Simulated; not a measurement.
# Ta$_{6}$BrN$_{6}$: geometry relaxation (part 1 of 4)

System: Ta$_{6}$BrN$_{6}$ (slab, 26 atoms in the cell).
Method: DFT PBE+D3(BJ), scalar-relativistic, plane waves, PAW, no spin polarisation.

The structure derives from an entry of the Crystallography Open Database. The input holds or restrains some coordinates. Forces given for the steps count only the free coordinates. It belongs to a series of runs on one base structure; here: 1 Br2 a cell, flat, over a bridge N-Ta site. Figures and captions count atoms from 1; the log counts them from 0 in places.

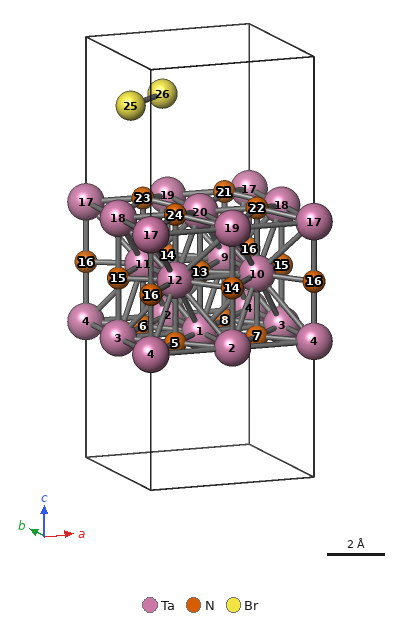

The input geometry (ball-and-stick view of the cell of the calculation, with the vacuum cut short, seen slightly off an axis; atoms are numbered from 1 in the order of the input). An atom can appear more than once, as a periodic image.

### Input file
```yaml
crystal:
  lattice:
    - [6.2014901195, 0.0, 0.0]
    - [0.0, 6.2014901195, 0.0]
    - [0.0, 0.0, 22.385115717]
  atoms:
    - { symbol: Ta, position: [0.5, 0.5, 0.3573803281] }
    - { symbol: Ta, position: [0.5, 0.0, 0.3573803281] }
    - { symbol: Ta, position: [0.0, 0.5, 0.3573803281] }
    - { symbol: Ta, position: [0.0, 0.0, 0.3573803281] }
    - { symbol: "N", position: [0.25, 0.25, 0.3573803281] }
    - { symbol: "N", position: [0.25, 0.75, 0.3573803281] }
    - { symbol: "N", position: [0.75, 0.25, 0.3573803281] }
    - { symbol: "N", position: [0.75, 0.75, 0.3573803281] }
    - { symbol: Ta, position: [0.75, 0.75, 0.4584353566] }
    - { symbol: Ta, position: [0.75, 0.25, 0.4584353566] }
    - { symbol: Ta, position: [0.25, 0.75, 0.4584353566] }
    - { symbol: Ta, position: [0.25, 0.25, 0.4584353566] }
    - { symbol: "N", position: [0.5, 0.5, 0.4536583857] }
    - { symbol: "N", position: [0.5, 0.0, 0.4536583857] }
    - { symbol: "N", position: [0.0, 0.5, 0.4536583857] }
    - { symbol: "N", position: [0.0, 0.0, 0.4536583857] }
    - { symbol: Ta, position: [0.0, 0.0, 0.5500091545] }
    - { symbol: Ta, position: [0.0, 0.5, 0.5500091545] }
    - { symbol: Ta, position: [0.5, 0.0, 0.5500091545] }
    - { symbol: Ta, position: [0.5, 0.5, 0.5500091545] }
    - { symbol: "N", position: [0.75, 0.75, 0.5640474767] }
    - { symbol: "N", position: [0.75, 0.25, 0.5640474767] }
    - { symbol: "N", position: [0.25, 0.75, 0.5640474767] }
    - { symbol: "N", position: [0.25, 0.25, 0.5640474767] }
    - { symbol: Br, position: [0.125, 0.625, 0.7221882719] }
    - { symbol: Br, position: [0.4186444099, 0.8731152456, 0.7221882719] }
basis:
  ecutwfc: 420
kpoints:
  mp_grid: { grid: [3, 3, 1] }
hamiltonian:
  xc: pbe
  dispersion: d3bj
scf:
  occupations: { method: gaussian, width: 0.1 }
output:
  forces: true
  eigenvalues: true
  write_density: true
  write_potential: true
  elf: true
  volumetric_format: npy
relax:
  adjacent_minimum: "off"
  f_tol: 0.04
  max_steps: 100
  constraints: [{ sites: [0, 1, 2, 3, 4, 5, 6, 7] }]
efield:
  axis: 3
  dipole_correction: true
  ramp_width: 0.04
```

Run on 4 threads of Intel Xeon (Granite Rapids), 192 GiB of memory available, shared host.

Command:
```bash
dft run input.yaml --threads 4 --pin off --max-ram 10240MiB --backend cpu --events-out ev --progress --plain --runs-dir out
```

### Output
```
Engine: dft, x86_64-unknown-linux-gnu
Pseudopotentials: kind: paw
Pseudopotential: Ta, paw, valence charge 13, recommended cutoff 420 eV (normal), Ta.paw
Pseudopotential: N, paw, valence charge 5, recommended cutoff 420 eV (normal), N.paw
Pseudopotential: Br, paw, valence charge 7, recommended cutoff 420 eV (normal), Br.paw
Functional definition: PBE
  parameter kappa = 0.804
  parameter beta = 0.06672455060314922
  exchange = pbe_x(kappa = kappa, mu = beta*pi^2/3)
  correlation = pbe_c(beta = beta)
Crystal: 26 atoms, lattice volume = 860.898 Å³
Basis set: ecut = 420 eV, 16871 PW (Γ), exchange–correlation on 90×90×300 points (8 copies of the dense FFT grid, shifted against one another)
Bands: 141, of which v1, the nominal top of the filled ones, is band 115 counted from 1 (114 counted from 0)
Symmetry: 1 space group operations
Space group: P1 (ITA 1), of the structure as read, at distance tolerance 9.5e-5 Å
k-points: 5 of 9 (time reversal used)
Non-local potential: Ta, projectors of the file, l = 0: 3, l = 1: 2, l = 2: 2, l = 3: 1
Non-local potential: N, projectors of the file, l = 0: 2, l = 1: 2, l = 2: 1
Non-local potential: Br, projectors of the file, l = 0: 2, l = 1: 2, l = 2: 2
PAW form: soft (Blöchl's): semilocal exchange-correlation on the pseudo side does not see the compensation charge
PAW one-centre angular grid: Ta, 590 points (default); XC on 64 Gauss nodes
PAW one-centre angular grid: N, 110 points (default); XC on 64 Gauss nodes
PAW one-centre angular grid: Br, 110 points (default); XC on 64 Gauss nodes
Initial density: superposition of atomic densities (neutral atoms: chi_scale 0, normalization atom), corrected by the library's trained network
Initial wavefunctions: pseudopotential atomic-orbital guess
Functional: x = pbe(κ = 0.804, μ = 0.2195149727645171), c = pbe(β = 0.06672455060314922)
SCF iter   1: F=—  HF=-129384.387078 eV  |F-HF|=—  |Δ(HF+E_count)|=         —  Δρ=1.86e-2  dr2=3.45e1  ethr=1.77e-3  p=-0.154 e·Å  D=-3.23e-2 V/Å  ΔV_dip=0.72 eV  dr2_dipole=2.07e1  V_vac-E_F(+/−)=4.40/3.68 eV  ⟨swp⟩=9.0  Hψ=3840  notcnv=0
efield: sawtooth ramp at fractional position 0.0198 (placed from the atoms, in the widest stretch of the axis that holds none; the zero of the levels goes with the place), width 0.0400; the density the first Hamiltonian is built on has a dipole p = -0.154 e·Å; the dipole correction subtracts the counter field D = -3.23e-2 V/Å, which shifts the + side's vacuum level by +0.72 eV against the − side's; the planar-averaged density in the ramp window peaks in size at 6.6e-5 e/Å³
preconditioner: auto → LDOS  [metal: Δε(μ)=0.059 eV  Ē_g=8.793 eV  σ=0.100 eV  W_gap=0.31  n_scr=130 (ndim 8)  ℏωp=14.6 eV  f_vac=0.550  D(μ)=12.76/eV (n_scr^D=66)  β→1.0]
SCF iter   2: F=—  HF=-129458.256998 eV  |F-HF|=—  |Δ(HF+E_count)|=    7.39e1  Δρ=8.09e-2  dr2=1.04e3  ethr=1.77e-3  p=-2.503 e·Å  D=-5.26e-1 V/Å  ΔV_dip=11.78 eV  dr2_dipole=5.88e2  V_vac-E_F(+/−)=14.89/3.11 eV  ⟨swp⟩=5.8  Hψ=1583  notcnv=0  defer=75  recentre
SCF iter   3: F=—  HF=-129383.468556 eV  |F-HF|=—  |Δ(HF+E_count)|=    7.48e1  Δρ=1.40e-2  dr2=2.62e1  ethr=1.77e-3  p=-0.205 e·Å  D=-4.32e-2 V/Å  ΔV_dip=0.97 eV  dr2_dipole=1.58e1  V_vac-E_F(+/−)=4.70/3.73 eV  ⟨swp⟩=4.0  Hψ=1538  notcnv=0  defer=64
SCF iter   4: F=—  HF=-129383.425978 eV  |F-HF|=—  |Δ(HF+E_count)|=   4.26e-2  Δρ=8.98e-3  dr2=2.95e0  ethr=1.77e-3  p=-0.515 e·Å  D=-1.08e-1 V/Å  ΔV_dip=2.42 eV  dr2_dipole=5.44e-1  V_vac-E_F(+/−)=6.08/3.66 eV  ⟨swp⟩=3.2  Hψ=983  notcnv=0  defer=47
SCF iter   5: F=—  HF=-129383.029827 eV  |F-HF|=—  |Δ(HF+E_count)|=   3.96e-1  Δρ=5.78e-3  dr2=1.80e0  ethr=1.28e-3  p=-0.383 e·Å  D=-8.05e-2 V/Å  ΔV_dip=1.80 eV  dr2_dipole=1.40e-1  V_vac-E_F(+/−)=5.49/3.69 eV  ⟨swp⟩=2.0  Hψ=952  notcnv=0  defer=49
SCF iter   6: F=—  HF=-129384.103721 eV  |F-HF|=—  |Δ(HF+E_count)|=    1.07e0  Δρ=1.81e-2  dr2=2.60e1  ethr=7.83e-4  p=-0.127 e·Å  D=-2.67e-2 V/Å  ΔV_dip=0.60 eV  dr2_dipole=1.40e1  V_vac-E_F(+/−)=4.51/3.92 eV  ⟨swp⟩=3.0  Hψ=1047  notcnv=0  defer=56  recentre
SCF iter   7: F=—  HF=-129382.872921 eV  |F-HF|=—  |Δ(HF+E_count)|=    1.23e0  Δρ=8.78e-4  dr2=3.46e-2  ethr=7.83e-4  p=-0.285 e·Å  D=-5.99e-2 V/Å  ΔV_dip=1.34 eV  dr2_dipole=3.74e-3  V_vac-E_F(+/−)=5.20/3.86 eV  ⟨swp⟩=2.2  Hψ=926  notcnv=0  defer=60
SCF iter   8: F=—  HF=-129382.907648 eV  |F-HF|=—  |Δ(HF+E_count)|=   3.47e-2  Δρ=6.43e-3  dr2=3.20e0  ethr=1.51e-5  p=-0.257 e·Å  D=-5.41e-2 V/Å  ΔV_dip=1.21 eV  dr2_dipole=1.67e0  V_vac-E_F(+/−)=5.11/3.90 eV  ⟨swp⟩=3.0  Hψ=1217  notcnv=0  defer=60
SCF iter   9: F=—  HF=-129382.902150 eV  |F-HF|=—  |Δ(HF+E_count)|=   5.50e-3  Δρ=2.54e-3  dr2=8.38e-1  ethr=1.51e-5  p=-0.309 e·Å  D=-6.50e-2 V/Å  ΔV_dip=1.45 eV  dr2_dipole=4.69e-1  V_vac-E_F(+/−)=5.33/3.88 eV  ⟨swp⟩=2.4  Hψ=950  notcnv=0  defer=60
SCF iter  10: F=—  HF=-129382.889482 eV  |F-HF|=—  |Δ(HF+E_count)|=   1.27e-2  Δρ=2.46e-3  dr2=6.04e-1  ethr=1.51e-5  p=-0.301 e·Å  D=-6.33e-2 V/Å  ΔV_dip=1.42 eV  dr2_dipole=3.20e-1  V_vac-E_F(+/−)=5.29/3.87 eV  ⟨swp⟩=2.0  Hψ=962  notcnv=0  defer=60
SCF iter  11: F=—  HF=-129382.876289 eV  |F-HF|=—  |Δ(HF+E_count)|=   1.32e-2  Δρ=2.06e-3  dr2=3.86e-1  ethr=1.51e-5  p=-0.267 e·Å  D=-5.62e-2 V/Å  ΔV_dip=1.26 eV  dr2_dipole=2.06e-1  V_vac-E_F(+/−)=5.15/3.89 eV  ⟨swp⟩=2.8  Hψ=787  notcnv=0  defer=60
SCF iter  12: F=—  HF=-129382.876415 eV  |F-HF|=—  |Δ(HF+E_count)|=   1.26e-4  Δρ=2.08e-3  dr2=3.95e-1  ethr=1.51e-5  p=-0.267 e·Å  D=-5.60e-2 V/Å  ΔV_dip=1.25 eV  dr2_dipole=2.10e-1  V_vac-E_F(+/−)=5.15/3.90 eV  ⟨swp⟩=1.2  Hψ=829  notcnv=0  defer=60
SCF iter  13: F=—  HF=-129382.871694 eV  |F-HF|=—  |Δ(HF+E_count)|=   4.72e-3  Δρ=4.77e-4  dr2=2.19e-2  ethr=1.51e-5  p=-0.273 e·Å  D=-5.73e-2 V/Å  ΔV_dip=1.28 eV  dr2_dipole=1.18e-2  V_vac-E_F(+/−)=5.18/3.90 eV  ⟨swp⟩=1.8  Hψ=648  notcnv=0  defer=60
SCF iter  14: F=—  HF=-129382.871424 eV  |F-HF|=—  |Δ(HF+E_count)|=   2.70e-4  Δρ=1.57e-4  dr2=2.28e-3  ethr=9.52e-6  p=-0.274 e·Å  D=-5.75e-2 V/Å  ΔV_dip=1.29 eV  dr2_dipole=1.22e-3  V_vac-E_F(+/−)=5.19/3.90 eV  ⟨swp⟩=1.4  Hψ=660  notcnv=0  defer=60
SCF iter  15: F=-129382.871373 eV  HF=-129382.871377 eV  |F-HF|=4.21e-6  |Δ(HF+E_count)|=   4.65e-5  Δρ=9.26e-6  dr2=3.67e-6  ethr=1.74e-8  p=-0.274 e·Å  D=-5.77e-2 V/Å  ΔV_dip=1.29 eV  dr2_dipole=1.21e-6  V_vac-E_F(+/−)=5.19/3.90 eV  ⟨swp⟩=30.2  Hψ=8840  notcnv=0
SCF 1 converged in 15 iterations: F = -129382.871373 eV  dr2 = 3.67e-6
  greatest PAW one-centre occupation: 0.999 electrons in one spin orbital (limit 2), on the Ta atom at site 9 (counted from 0), in its partial waves of l = 0
relax step   1: F+E_penalty+E_count = -129382.87137290 eV  Δ(F+E_penalty+E_count) = +0.000e0 eV  max|allowed force component| = 6.860e-1 eV/Å  Δτ_max = 0.0000 Å  (15 SCF iters, dr2 threshold 4.00e-5 eV, accepted)
Initial density: handed on by an earlier stage of this run
Initial wavefunctions: those handed on with the density
SCF iter   1: F=—  HF=-129383.477113 eV  |F-HF|=—  |Δ(HF+E_count)|=         —  Δρ=1.37e-2  dr2=1.54e1  ethr=3.10e-3  p=-0.274 e·Å  D=-5.77e-2 V/Å  ΔV_dip=1.29 eV  dr2_dipole=7.35e0  V_vac-E_F(+/−)=5.26/3.97 eV  ⟨swp⟩=4.0  Hψ=1298  notcnv=0  defer=42
efield: sawtooth ramp at fractional position 0.0198 (handed on by an earlier solve), width 0.0400; the density the first Hamiltonian is built on has a dipole p = -0.274 e·Å; the dipole correction subtracts the counter field D = -5.77e-2 V/Å, which shifts the + side's vacuum level by +1.29 eV against the − side's; the planar-averaged density in the ramp window peaks in size at 7.6e-6 e/Å³
preconditioner: auto → LDOS  [insulator: Δε(μ)=0.141 eV  Ē_g=8.721 eV  σ=0.100 eV  W_gap=0.68  n_scr=130 (ndim 8)  ℏωp=14.6 eV  f_vac=0.547  D(μ)=10.68/eV (n_scr^D=50)  ε∞_Penn≈3.8  β→1.0]
SCF iter   2: F=—  HF=-129383.878058 eV  |F-HF|=—  |Δ(HF+E_count)|=   4.01e-1  Δρ=7.84e-3  dr2=6.28e0  ethr=3.10e-3  p=-0.581 e·Å  D=-1.22e-1 V/Å  ΔV_dip=2.74 eV  dr2_dipole=3.21e0  V_vac-E_F(+/−)=6.65/3.92 eV  ⟨swp⟩=2.4  Hψ=958  notcnv=0  defer=50
SCF iter   3: F=—  HF=-129383.452715 eV  |F-HF|=—  |Δ(HF+E_count)|=   4.25e-1  Δρ=6.47e-3  dr2=3.54e0  ethr=2.73e-3  p=-0.438 e·Å  D=-9.20e-2 V/Å  ΔV_dip=2.06 eV  dr2_dipole=1.78e0  V_vac-E_F(+/−)=5.96/3.91 eV  ⟨swp⟩=2.0  Hψ=825  notcnv=0  defer=49
SCF iter   4: F=—  HF=-129383.252901 eV  |F-HF|=—  |Δ(HF+E_count)|=   2.00e-1  Δρ=5.51e-3  dr2=2.57e0  ethr=1.54e-3  p=-0.391 e·Å  D=-8.23e-2 V/Å  ΔV_dip=1.84 eV  dr2_dipole=1.29e0  V_vac-E_F(+/−)=5.74/3.90 eV  ⟨swp⟩=2.2  Hψ=968  notcnv=0  defer=59
SCF iter   5: F=—  HF=-129383.493031 eV  |F-HF|=—  |Δ(HF+E_count)|=   2.40e-1  Δρ=6.72e-3  dr2=3.83e0  ethr=1.12e-3  p=-0.461 e·Å  D=-9.68e-2 V/Å  ΔV_dip=2.17 eV  dr2_dipole=1.93e0  V_vac-E_F(+/−)=6.08/3.91 eV  ⟨swp⟩=2.4  Hψ=832  notcnv=0  defer=57
SCF iter   6: F=—  HF=-129383.228064 eV  |F-HF|=—  |Δ(HF+E_count)|=   2.65e-1  Δρ=5.39e-3  dr2=2.47e0  ethr=1.12e-3  p=-0.381 e·Å  D=-8.01e-2 V/Å  ΔV_dip=1.79 eV  dr2_dipole=1.24e0  V_vac-E_F(+/−)=5.68/3.89 eV  ⟨swp⟩=1.6  Hψ=748  notcnv=0  defer=57
SCF iter   7: F=—  HF=-129383.747837 eV  |F-HF|=—  |Δ(HF+E_count)|=   5.20e-1  Δρ=1.47e-2  dr2=1.79e1  ethr=1.07e-3  p=-0.233 e·Å  D=-4.90e-2 V/Å  ΔV_dip=1.10 eV  dr2_dipole=8.73e0  V_vac-E_F(+/−)=5.06/3.97 eV  ⟨swp⟩=2.4  Hψ=855  notcnv=0  defer=56  recentre
SCF iter   8: F=—  HF=-129383.302006 eV  |F-HF|=—  |Δ(HF+E_count)|=   4.46e-1  Δρ=1.17e-2  dr2=1.16e1  ethr=1.07e-3  p=-0.290 e·Å  D=-6.09e-2 V/Å  ΔV_dip=1.36 eV  dr2_dipole=5.74e0  V_vac-E_F(+/−)=5.33/3.96 eV  ⟨swp⟩=1.2  Hψ=828  notcnv=0  defer=54
SCF iter   9: F=—  HF=-129383.261544 eV  |F-HF|=—  |Δ(HF+E_count)|=   4.05e-2  Δρ=5.39e-3  dr2=2.53e0  ethr=1.07e-3  p=-0.396 e·Å  D=-8.32e-2 V/Å  ΔV_dip=1.86 eV  dr2_dipole=1.28e0  V_vac-E_F(+/−)=5.76/3.90 eV  ⟨swp⟩=2.0  Hψ=714  notcnv=0  defer=54
SCF iter  10: F=—  HF=-129383.155986 eV  |F-HF|=—  |Δ(HF+E_count)|=   1.06e-1  Δρ=4.80e-3  dr2=2.00e0  ethr=1.07e-3  p=-0.319 e·Å  D=-6.70e-2 V/Å  ΔV_dip=1.50 eV  dr2_dipole=9.93e-1  V_vac-E_F(+/−)=5.43/3.93 eV  ⟨swp⟩=1.2  Hψ=891  notcnv=0  defer=54
SCF iter  11: F=—  HF=-129383.133179 eV  |F-HF|=—  |Δ(HF+E_count)|=   2.28e-2  Δρ=5.70e-4  dr2=1.26e-2  ethr=8.71e-4  p=-0.337 e·Å  D=-7.09e-2 V/Å  ΔV_dip=1.59 eV  dr2_dipole=5.03e-3  V_vac-E_F(+/−)=5.49/3.90 eV  ⟨swp⟩=1.0  Hψ=631  notcnv=0  defer=58
SCF iter  12: F=—  HF=-129383.133999 eV  |F-HF|=—  |Δ(HF+E_count)|=   8.20e-4  Δρ=1.04e-3  dr2=7.66e-2  ethr=5.48e-6  p=-0.340 e·Å  D=-7.15e-2 V/Å  ΔV_dip=1.60 eV  dr2_dipole=3.71e-2  V_vac-E_F(+/−)=5.50/3.90 eV  ⟨swp⟩=2.0  Hψ=764  notcnv=0  defer=58
SCF iter  13: F=—  HF=-129383.132836 eV  |F-HF|=—  |Δ(HF+E_count)|=   1.16e-3  Δρ=2.93e-4  dr2=1.81e-3  ethr=5.48e-6  p=-0.337 e·Å  D=-7.08e-2 V/Å  ΔV_dip=1.59 eV  dr2_dipole=3.15e-4  V_vac-E_F(+/−)=5.49/3.90 eV  ⟨swp⟩=1.2  Hψ=632  notcnv=0  defer=58
SCF iter  14: F=—  HF=-129383.132836 eV  |F-HF|=—  |Δ(HF+E_count)|=   8.12e-7  Δρ=3.16e-4  dr2=4.66e-3  ethr=7.86e-7  p=-0.339 e·Å  D=-7.12e-2 V/Å  ΔV_dip=1.59 eV  dr2_dipole=1.93e-3  V_vac-E_F(+/−)=5.49/3.90 eV  ⟨swp⟩=2.0  Hψ=689  notcnv=0  defer=58  recentre
SCF iter  15: F=—  HF=-129383.132773 eV  |F-HF|=—  |Δ(HF+E_count)|=   6.22e-5  Δρ=2.19e-4  dr2=2.40e-3  ethr=7.86e-7  p=-0.339 e·Å  D=-7.13e-2 V/Å  ΔV_dip=1.60 eV  dr2_dipole=9.82e-4  V_vac-E_F(+/−)=5.49/3.90 eV  ⟨swp⟩=1.0  Hψ=631  notcnv=0  defer=58
SCF iter  16: F=—  HF=-129383.132731 eV  |F-HF|=—  |Δ(HF+E_count)|=   4.28e-5  Δρ=4.99e-5  dr2=1.15e-4  ethr=7.86e-7  p=-0.340 e·Å  D=-7.15e-2 V/Å  ΔV_dip=1.60 eV  dr2_dipole=3.62e-5  V_vac-E_F(+/−)=5.50/3.90 eV  ⟨swp⟩=1.4  Hψ=646  notcnv=0  defer=58
SCF iter  17: F=-129383.132726 eV  HF=-129383.132741 eV  |F-HF|=1.55e-5  |Δ(HF+E_count)|=   1.09e-5  Δρ=2.18e-5  dr2=1.61e-5  ethr=1.28e-8  p=-0.340 e·Å  D=-7.15e-2 V/Å  ΔV_dip=1.60 eV  dr2_dipole=8.79e-7  V_vac-E_F(+/−)=5.50/3.90 eV  ⟨swp⟩=27.6  Hψ=8962  notcnv=0
SCF 2 converged in 17 iterations: F = -129383.132726 eV  dr2 = 1.61e-5
[... from here on the iterations of each SCF are left out, up to the last one ...]
relax step   2: F+E_penalty+E_count = -129383.13272584 eV  Δ(F+E_penalty+E_count) = -2.614e-1 eV  max|allowed force component| = 6.116e-1 eV/Å  Δτ_max = 0.1949 Å  (17 SCF iters, dr2 threshold 2.94e-5 eV, accepted)
[... from here on the SCF iterations and repeated set-up lines of each step are left out, up to the last step ...]
SCF 3 converged in 15 iterations: F = -129383.461966 eV  dr2 = 2.89e-6
```

The PBE+D3(BJ) relaxation behind this (26 atoms in its input) took 6.3 min (wall time) on 4 threads of Intel Xeon 6975P-C (Granite Rapids). The machine was shared, so the time is rough. The program was a development build.
